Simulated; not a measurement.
# The hydrogen interstitial H_i (antibonding, by C) in SiC (P6_3mc) at charge −1

One charge state (−1) of a hydrogen interstitial in SiC (P6_3mc), run in a cell of 108 host atoms with 1 H put in.

Program: an electronic-structure code. Level of theory: plane-wave PAW DFT, r2SCAN; relaxation and single points of a defect supercell at fixed charge in a uniform background. Results are calculated unless marked as measured.

## Step 1: Set-up

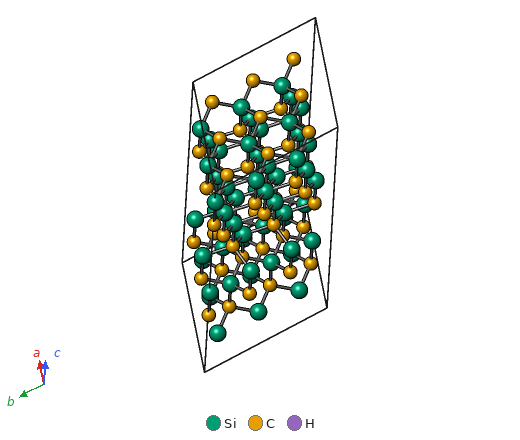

The starting structure, seen from a free direction (silicon teal, carbon orange, hydrogen purple). H lies hidden behind other atoms in this view.

The cell holds 109 atoms: 54 Si, 54 C and 1 H. Cell: a = 8.959 Å, b = 8.959 Å, c = 14.655 Å, α = 90.0°, β = 90.0°, γ = 120.0°. It derives from SiC (space group P6_3mc). Nearest the centre at fractional (0.491, 0.509, 0.566): H109 at 0.00 Å, C59 at 1.07 Å, Si51 at 1.78 Å, Si101 at 1.79 Å, Si53 at 1.79 Å, C57 at 2.20 Å, C71 at 2.20 Å, C23 at 2.20 Å. The cell carries charge −1.

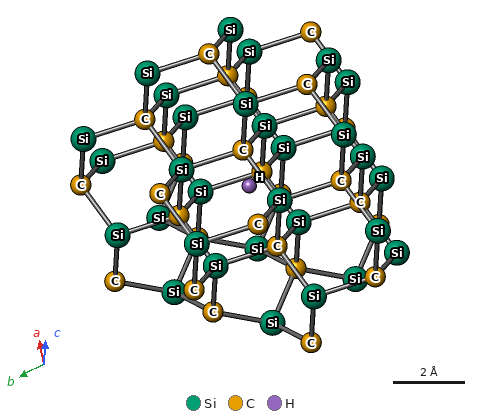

The atoms within 5 Å of the centre.

Known beforehand: the electronic dielectric constant, (7.09, 7.09, 7.35), and the static one, (10.43, 10.43, 10.95), computed on the host (DFPT, PBEsol, on the r2SCAN cell), and a cell off the functional's own equilibrium shifts the ionic part.

The relaxed host is scaled by −3.0 % along all axes; the dielectric constants are those of the unstrained host.

The cell's shortest repeat is 9.0 Å.

## Step 2: Relaxing the atoms, r2SCAN

Random displacements of about 0.05 Å break the site symmetry at the start, so that the relaxation can reach a distorted minimum if there is one. Forces are taken at one point at (¼, ¼, ¼). The cell holds 1 electron more than the neutral one, with a uniform background that keeps it neutral on the whole.

File qm1.relax/input.yaml:

```yaml
crystal:
  lattice:
    - [8.95891508, 0.0, 0.0]
    - [-4.47945754, 7.75864805, 0.0]
    - [0.0, 0.0, 14.65462847]
  atoms:
    - { symbol: Si, position: [0.11111111, 0.22222222, 0.8329854] }
    - { symbol: Si, position: [0.22222222, 0.11111111, 0.3329854] }
    - { symbol: Si, position: [0.22222222, 0.11111111, 0.66650102] }
[... 1 atom line left out ...]
    - { symbol: Si, position: [0.0, 0.0, 0.49972248] }
[... 3 atom lines left out ...]
    - { symbol: C, position: [0.11111111, 0.22222222, 0.70799668] }
[... 1 atom line left out ...]
    - { symbol: C, position: [0.22222222, 0.11111111, 0.54152848] }
[... 2 atom lines left out ...]
    - { symbol: Si, position: [0.22222222, 0.44444444, 0.3329854] }
    - { symbol: Si, position: [0.22222222, 0.44444444, 0.66650102] }
[... 1 atom line left out ...]
    - { symbol: Si, position: [0.0, 0.33333333, 0.49972248] }
[... 3 atom lines left out ...]
    - { symbol: C, position: [0.11111111, 0.55555556, 0.70799668] }
[... 1 atom line left out ...]
    - { symbol: C, position: [0.22222222, 0.44444444, 0.54152848] }
[... 3 atom lines left out ...]
    - { symbol: Si, position: [0.22222222, 0.77777778, 0.66650102] }
[... 1 atom line left out ...]
    - { symbol: Si, position: [0.0, 0.66666667, 0.49972248] }
[... 5 atom lines left out ...]
    - { symbol: C, position: [0.22222222, 0.77777778, 0.54152848] }
[... 1 atom line left out ...]
    - { symbol: Si, position: [0.44444444, 0.22222222, 0.8329854] }
[... 1 atom line left out ...]
    - { symbol: Si, position: [0.55555556, 0.11111111, 0.66650102] }
[... 1 atom line left out ...]
    - { symbol: Si, position: [0.33333333, 0.0, 0.49972248] }
[... 3 atom lines left out ...]
    - { symbol: C, position: [0.44444444, 0.22222222, 0.70799668] }
[... 1 atom line left out ...]
    - { symbol: C, position: [0.55555556, 0.11111111, 0.54152848] }
[... 1 atom line left out ...]
    - { symbol: Si, position: [0.44444444, 0.55555556, 0.8329854] }
    - { symbol: Si, position: [0.55555556, 0.44444444, 0.3329854] }
    - { symbol: Si, position: [0.55555556, 0.44444444, 0.66650102] }
[... 1 atom line left out ...]
    - { symbol: Si, position: [0.33333333, 0.33333333, 0.49972248] }
[... 2 atom lines left out ...]
    - { symbol: C, position: [0.33333333, 0.33333333, 0.37436694] }
    - { symbol: C, position: [0.44444444, 0.55555556, 0.70799668] }
[... 1 atom line left out ...]
    - { symbol: C, position: [0.55555556, 0.44444444, 0.54152848] }
[... 2 atom lines left out ...]
    - { symbol: Si, position: [0.55555556, 0.77777778, 0.3329854] }
    - { symbol: Si, position: [0.55555556, 0.77777778, 0.66650102] }
[... 1 atom line left out ...]
    - { symbol: Si, position: [0.33333333, 0.66666667, 0.49972248] }
[... 2 atom lines left out ...]
    - { symbol: C, position: [0.33333333, 0.66666667, 0.37436694] }
    - { symbol: C, position: [0.44444444, 0.88888889, 0.70799668] }
[... 1 atom line left out ...]
    - { symbol: C, position: [0.55555556, 0.77777778, 0.54152848] }
[... 5 atom lines left out ...]
    - { symbol: Si, position: [0.66666667, 0.0, 0.49972248] }
[... 7 atom lines left out ...]
    - { symbol: Si, position: [0.77777778, 0.55555556, 0.8329854] }
[... 1 atom line left out ...]
    - { symbol: Si, position: [0.88888889, 0.44444444, 0.66650102] }
[... 1 atom line left out ...]
    - { symbol: Si, position: [0.66666667, 0.33333333, 0.49972248] }
[... 2 atom lines left out ...]
    - { symbol: C, position: [0.66666667, 0.33333333, 0.37436694] }
    - { symbol: C, position: [0.77777778, 0.55555556, 0.70799668] }
[... 1 atom line left out ...]
    - { symbol: C, position: [0.88888889, 0.44444444, 0.54152848] }
[... 2 atom lines left out ...]
    - { symbol: Si, position: [0.88888889, 0.77777778, 0.3329854] }
    - { symbol: Si, position: [0.88888889, 0.77777778, 0.66650102] }
[... 1 atom line left out ...]
    - { symbol: Si, position: [0.66666667, 0.66666667, 0.49972248] }
[... 2 atom lines left out ...]
    - { symbol: C, position: [0.66666667, 0.66666667, 0.37436694] }
    - { symbol: C, position: [0.77777778, 0.88888889, 0.70799668] }
[... 1 atom line left out ...]
    - { symbol: C, position: [0.88888889, 0.77777778, 0.54152848] }
[... 1 atom line left out ...]
    - { symbol: H, position: [0.490717, 0.509283, 0.565909] }
  host:
    repeats: [3, 3, 1]
    atoms:
      - { symbol: Si, position: [0.33333333, 0.66666667, 0.8329854] }
      - { symbol: Si, position: [0.66666667, 0.33333333, 0.3329854] }
      # ... 10 more atoms of the perfect host
total_charge: -1
basis:
  ecutwfc: 500
  xc_grid: 2
hamiltonian:
  xc: r2scan
  pseudopotentials: { kind: paw, paw: { folder: soft_1 } }
kpoints:
  mp_grid: { grid: [1, 1, 1], shift: [0.25, 0.25, 0.25] }
scf:
  occupations: { method: fixed }
  max_iter: 80
output:
  forces: true
  charged_corrections:
    epsilon: [7.09, 7.09, 7.35]
    static_epsilon: [10.43, 10.43, 10.95]
    defect_position: [0.490717, 0.509283, 0.565909]
relax:
  f_tol: 0.02
  max_steps: 80
  random_displacement: { amplitude: 0.05, seed: 1861 }
checkpoint:
  write: "../qm1.relax.run"
  compress: false
  write_wavefunctions: true
  write_every: 100000
```

Run with:

```
dft run input.yaml --threads 8 --pin off --max-ram 15073MiB --backend cpu --events-out ev --progress --plain --runs-dir out
```

Numbers of over 12 decimals in the logs are rounded to 6 here.

Output:

```text
[... repeated set-up lines and file paths are left out, and long positions are rounded to six places ...]
Engine: dft, aarch64-unknown-linux-gnu
Pseudopotentials: kind: paw
Pseudopotential: Si, paw, valence charge 4, recommended cutoff 500 eV (meta_gga), soft_1/Si.paw
Pseudopotential: C, paw, valence charge 4, recommended cutoff 500 eV (meta_gga), soft_1/C.paw
Pseudopotential: H, paw, valence charge 1, recommended cutoff 500 eV (meta_gga), soft_1/H.paw
Functional definition: r2SCAN
  parameter k0 = 0.174
  parameter k1 = 0.065
  parameter a1 = 4.9479
  exchange = r2scan_x(k0 = k0, k1 = k1, a1 = a1)
  correlation = r2scan_c
Crystal: 109 atoms, lattice volume = 1018.630 Å³
Basis set: ecut = 500 eV, 25889 PW (Γ), exchange–correlation on 144×144×216 points (8 copies of the dense FFT grid, shifted against one another)
Bands: 326, of which v1, the nominal top of the filled ones, is band 217 counted from 1 (216 counted from 0)
Symmetry: 1 space group operations
k-points: 1
Non-local potential: Si, projectors of the file, l = 0: 2, l = 1: 2, l = 2: 1
Non-local potential: C, projectors of the file, l = 0: 2, l = 1: 2, l = 2: 1
Non-local potential: H, projectors of the file, l = 0: 2, l = 1: 1
PAW form: soft (Blöchl's): semilocal exchange-correlation on the pseudo side does not see the compensation charge
PAW frozen core: Si, regenerated for the run's functional (the file was generated under x = pbe(κ = 0.804, μ = 0.219515), c = pbe(β = 0.066725))
PAW frozen core: C, regenerated for the run's functional (the file was generated under x = pbe(κ = 0.804, μ = 0.219515), c = pbe(β = 0.066725))
PAW one-centre angular grid: Si, 302 points (default); XC on 160 Gauss nodes
PAW one-centre angular grid: C, 302 points (default); XC on 219 of its mesh's 2255 points in the sphere
PAW one-centre angular grid: H, 302 points (default); XC on 160 Gauss nodes
Initial density: superposition of atomic densities (chi_scale 0.1, normalization cell, long waves kept (reshape's long-wave potential 0.02 eV rms))
Initial wavefunctions: pseudopotential atomic-orbital guess
Functional: x = r2scan, c = r2scan; τ floored in thin density (d = 2e-4 eV/Å³)
SCF iter   1: F=—  HF=-48190.237953 eV  |F-HF|=—  |Δ(HF+E_count)|=         —  Δρ=1.49e-1  dr2=2.66e2  dr2_τ=3.37e1  ethr=3.10e-3  ⟨swp⟩=5.0  Hψ=1115  notcnv=0  defer=105
preconditioner: auto → Resta (q_TF=auto, 2.367 Å⁻¹)  ε∞=3.8  [insulator: Δε(μ)=0.114 eV  Ē_g=14.571 eV  n_scr=244 (ndim 8)  ℏωp=24.2 eV  f_vac=0.000  ε∞_Penn≈3.8]
SCF iter   2: F=—  HF=-48122.392575 eV  |F-HF|=—  |Δ(HF+E_count)|=    6.78e1  Δρ=5.49e-2  dr2=2.91e1  dr2_τ=2.94e0  ethr=3.10e-3  ⟨swp⟩=3.0  Hψ=690  notcnv=0  defer=105
SCF iter   3: F=—  HF=-48122.846357 eV  |F-HF|=—  |Δ(HF+E_count)|=   4.54e-1  Δρ=1.92e-2  dr2=2.41e0  dr2_τ=9.10e-2  ethr=3.10e-3  ⟨swp⟩=2.0  Hψ=519  notcnv=0  defer=105
SCF iter   4: F=—  HF=-48123.410932 eV  |F-HF|=—  |Δ(HF+E_count)|=   5.65e-1  Δρ=2.78e-3  dr2=9.35e-1  dr2_τ=5.38e-3  ethr=5.56e-4  ⟨swp⟩=4.0  Hψ=443  notcnv=0  defer=107
SCF iter   5: F=—  HF=-48123.371769 eV  |F-HF|=—  |Δ(HF+E_count)|=   3.92e-2  Δρ=1.59e-3  dr2=1.66e-1  dr2_τ=1.76e-3  ethr=2.15e-4  ⟨swp⟩=4.0  Hψ=282  notcnv=0  defer=107
SCF iter   6: F=—  HF=-48123.362583 eV  |F-HF|=—  |Δ(HF+E_count)|=   9.19e-3  Δρ=6.05e-4  dr2=2.62e-2  dr2_τ=1.16e-4  ethr=3.83e-5  ⟨swp⟩=3.0  Hψ=226  notcnv=0  defer=107
SCF iter   7: F=—  HF=-48123.361201 eV  |F-HF|=—  |Δ(HF+E_count)|=   1.38e-3  Δρ=1.80e-4  dr2=1.67e-3  dr2_τ=1.40e-5  ethr=6.04e-6  ⟨swp⟩=3.0  Hψ=361  notcnv=0  defer=107
SCF iter   8: F=—  HF=-48123.361369 eV  |F-HF|=—  |Δ(HF+E_count)|=   1.68e-4  Δρ=4.51e-5  dr2=2.25e-5  dr2_τ=1.08e-6  ethr=3.86e-7  ⟨swp⟩=2.0  Hψ=353  notcnv=0  defer=107
SCF iter   9: F=-48123.361375 eV  HF=-48123.361377 eV  |F-HF|=1.39e-6  |Δ(HF+E_count)|=   7.73e-6  Δρ=1.40e-5  dr2=2.66e-6  dr2_τ=3.25e-7  ethr=2.30e-9  ⟨swp⟩=6.0  Hψ=1070  notcnv=0
SCF 1 converged in 9 iterations: F = -48123.361375 eV  dr2 = 2.66e-6
  greatest PAW one-centre occupation: 0.689 electrons in one spin orbital (limit 2), on the C atom at site 58 (counted from 0), in its partial waves of l = 0
relax step   1: F+E_penalty+E_count = -48123.36137529 eV  Δ(F+E_penalty+E_count) = +0.000e0 eV  max|allowed force component| = 3.390e0 eV/Å  Δτ_max = 0.0000 Å  (9 SCF iters, dr2 threshold 1.00e-5 eV, accepted)
[...]
relax step   2: F+E_penalty+E_count = -48126.92017458 eV  Δ(F+E_penalty+E_count) = -3.559e0 eV  max|allowed force component| = 1.578e0 eV/Å  Δτ_max = 0.0869 Å  (7 SCF iters, dr2 threshold 1.00e-4 eV, accepted)
relax step   3: F+E_penalty+E_count = -48127.02610272 eV  Δ(F+E_penalty+E_count) = -1.059e-1 eV  max|allowed force component| = 9.725e0 eV/Å  Δτ_max = 0.2000 Å  (6 SCF iters, dr2 threshold 1.00e-4 eV, accepted)
relax step   4: F+E_penalty+E_count = -48128.02171221 eV  Δ(F+E_penalty+E_count) = -9.956e-1 eV  max|allowed force component| = 1.095e0 eV/Å  Δτ_max = 0.1733 Å  (6 SCF iters, dr2 threshold 1.00e-4 eV, accepted)
relax step   5: F+E_penalty+E_count = -48128.04931215 eV  Δ(F+E_penalty+E_count) = -2.760e-2 eV  max|allowed force component| = 3.134e-1 eV/Å  Δτ_max = 0.0187 Å  (5 SCF iters, dr2 threshold 7.49e-5 eV, accepted)
[...]
relax step  21: F+E_penalty+E_count = -48130.70534725 eV  Δ(F+E_penalty+E_count) = -1.333e-1 eV  max|allowed force component| = 1.303e-1 eV/Å  Δτ_max = 0.1485 Å  (4 SCF iters, dr2 threshold 1.00e-4 eV, accepted)
relax step  22: F+E_penalty+E_count = -48130.70230442 eV  Δ(F+E_penalty+E_count) = +3.043e-3 eV  max|allowed force component| = 1.704e-1 eV/Å  Δτ_max = 0.0109 Å  (5 SCF iters, dr2 threshold 1.06e-6 eV, rejected (line search))
relax step  23: F+E_penalty+E_count = -48130.70825357 eV  Δ(F+E_penalty+E_count) = -2.906e-3 eV  max|allowed force component| = 4.664e-2 eV/Å  Δτ_max = 0.0053 Å  (5 SCF iters, accepted)
relax step  24: F+E_penalty+E_count = -48130.70805143 eV  Δ(F+E_penalty+E_count) = +2.021e-4 eV  max|allowed force component| = 4.474e-2 eV/Å  Δτ_max = 0.0058 Å  (5 SCF iters, rejected (line search))
[...]
relax step  25: F+E_penalty+E_count = -48130.70855782 eV  Δ(F+E_penalty+E_count) = -3.043e-4 eV  max|allowed force component| = 9.657e-3 eV/Å  Δτ_max = 0.0028 Å  (5 SCF iters, accepted)
NSCF: frozen V_eff on 1 k-points
the band table was solved once a step of the walk had ended and its energy, with any forces and stress, was formed, with the checks that follow a solve (1692 applications of the Hamiltonian). They found nothing against the state; [...]
iter 1 solved again at ethr=2.48e-12 eV; its pass at ethr=3.10e-3 eV (dr2=1.08e-8 eV) is discarded
SCF iter   1: F=—  HF=-48130.708558 eV  |F-HF|=—  |Δ(HF+E_count)|=         —  Δρ=1.05e-6  dr2=1.07e-8  dr2_τ=1.61e-9  ethr=2.48e-12  ⟨swp⟩=2.0  Hψ=1122  notcnv=0
SCF iter   2: F=-48130.708558 eV  HF=-48130.708558 eV  |F-HF|=1.50e-9  |Δ(HF+E_count)|=   1.01e-9  Δρ=5.09e-7  dr2=1.82e-9  dr2_τ=1.13e-10  ethr=2.47e-12  ⟨swp⟩=3.0  Hψ=714  notcnv=0
SCF 26 converged in 2 iterations: F = -48130.708558 eV  dr2 = 1.82e-9
NSCF: frozen V_eff on 1 k-points
the band table was solved once a step of the walk had ended and its energy, with any forces and stress, was formed, with the checks that follow a solve (1059 applications of the Hamiltonian). They found nothing against the state; [...]
SCF converged after 2 iterations
Free energy (F): -48130.708558 eV
Harris-Foulkes:  -48130.708558 eV  (|F-HF|=1.50e-9)
Internal energy: -48130.708558 eV  (E = F + TS)
E sigma→0 (E₀):  -48130.708558 eV
Fermi energy:    11.118911 eV
--- Per-component energies (eV) ---
  E_band       = 1791.984696
  E_kinetic    = 7533.487209
  E_local      = -4822.776100  (includes V_loc(G=0)·N_el)
  E_nonlocal   = 2442.450254
  E_hartree    = 1697.289430
  E_xc         = -5597.507517
  E_vxc        = -6527.364382  (∫ρ·V_xc dr)
  E_paw        = -33499.172473  (= ΣΔE_a)
  E_vpaw       = -530.976467  (= ΣTr[D̂ρ^β])
  E_aug_tail   = 0.000675  (compensation charges beyond the density's cutoff)
  E_vtau       = 302.584641  (kinetic-family band-sum trace: ∫τ·v_τ [+ j·A + Jᵃ·Aᵃ] dr)
  E_ewald      = -15879.014859
  E_core_change = -5.465177  (= ΣΔE_core)
  E_smearing   = -0.000000  (= −TS)
  E_closure    = -0.000000  (closes the sum)
  E_deformation_potential = -19.841765  (in the stress; not in F)
  Σ components = -48130.708558   (vs F -48130.708558, Δ=0.00e0)
--- Forces (eV/Å), atoms counted from 1 ---
  atom   1  Si     0.00041865     0.00048111     0.00286286
  atom   2  Si    -0.00092142    -0.00048466     0.00045861
  [... 12 atoms left out ...]
  atom  15  Si    -0.00017386     0.00126484    -0.00292031
  [... 7 atoms left out ...]
  atom  23  C      0.00195901    -0.00018717     0.00285672
  [... 27 atoms left out ...]
  atom  51  Si    -0.00373506    -0.00245345     0.00071647
  [... 1 atom left out ...]
  atom  53  Si     0.00122799     0.00203366    -0.00314297
  [... 3 atoms left out ...]
  atom  57  C     -0.00082317     0.00100429     0.00055202
  [... 1 atom left out ...]
  atom  59  C      0.00268363     0.00425669    -0.00794802
  [... 3 atoms left out ...]
  atom  63  Si     0.00093717     0.00013436    -0.00302480
  [... 7 atoms left out ...]
  atom  71  C      0.00012586     0.00102041     0.00197027
  [... 29 atoms left out ...]
  atom 101  Si     0.00118204    -0.00143214    -0.00221376
  [... 7 atoms left out ...]
  atom 109  H      0.00976873     0.00158812     0.00847363
  max |Σ_I F_I| component: 6.45e-2 eV/Å
--- Charged-cell corrections in eV (Makov–Payne, q = -1.000 e, ε = [10.430, 10.430, 10.950]) ---
  F (periodic)     = -48130.708558  (uncorrected; the corrections below are reported, never added to it)
  E_corr1          = +0.171673  (monopole, q²α_M/2ε̄L, of the cell on which ε is isotropic)
  F Makov-Payne    = -48130.536885  (F + E_corr1; no measured alignment; for a localised charge, not one spread in a band: unchecked)
  no potential alignment in this run, which stands beside a crystal: run the host's input off dft write-host-input, and read the two finished runs by dft place-levels (neither reads a slab, a wire or a sheet, whose cell leaves a vacuum)
--- Band table (eV) ---
  k-point 0: bands = ["-5.9998", "-5.6842", "-5.4796", "-5.4667", [... 318 left out ...] "20.0252", "20.0619", "20.0781", "20.0989"]
--- Relaxed structure (25 steps of the walk, 23 accepted, 0 SCFs on fresh bases) ---
  F+E_penalty+E_count = -48130.70855782 eV   max|allowed force component| = 9.657e-3 eV/Å
  atoms:
    - { symbol: Si, position: [0.111949, 0.222037, 0.832796] }
    - { symbol: Si, position: [0.223804, 0.113768, 0.333353] }
    [... 12 atoms left out ...]
    - { symbol: Si, position: [0.227512, 0.441265, 0.664397] }
    [... 7 atoms left out ...]
    - { symbol: C, position: [0.220851, 0.448081, 0.538784] }
    [... 27 atoms left out ...]
    - { symbol: Si, position: [0.548874, 0.441177, 0.664235] }
    [... 1 atom left out ...]
    - { symbol: Si, position: [0.334439, 0.334391, 0.504121] }
    [... 3 atoms left out ...]
    - { symbol: C, position: [0.448500, 0.561441, 0.709792] }
    [... 1 atom left out ...]
    - { symbol: C, position: [0.562301, 0.448083, 0.538527] }
    [... 3 atoms left out ...]
    - { symbol: Si, position: [0.557202, 0.778897, 0.666069] }
    [... 7 atoms left out ...]
    - { symbol: C, position: [0.556552, 0.778728, 0.540717] }
    [... 29 atoms left out ...]
    - { symbol: Si, position: [0.668405, 0.668293, 0.498749] }
    [... 7 atoms left out ...]
    - { symbol: H, position: [0.334390, 0.334188, 0.624004] }
```

Run time: 8.5 min. Hardware: 8 threads of Arm Neoverse N1, shared host; peak memory 2.9 GiB; 63 min of CPU time.

(Continued in part 2 of 2.)

[Logs are printed without paths, hosts, clocks, repeated set-up lines and the standing remarks that a program may print on its own settings, such as how far it seeks lower states.]

[Hosts, paths, dates, database ids (printed as entryN), source tags and the programs' standing remarks are cut or masked in the printed files.]

[A defect's name tells the site on which it was built; relaxed atoms can leave that site.]

[For some hosts the program warned that the k-mesh of the response run may be too coarse for force constants and the static dielectric constant; such warnings are not shown here.]
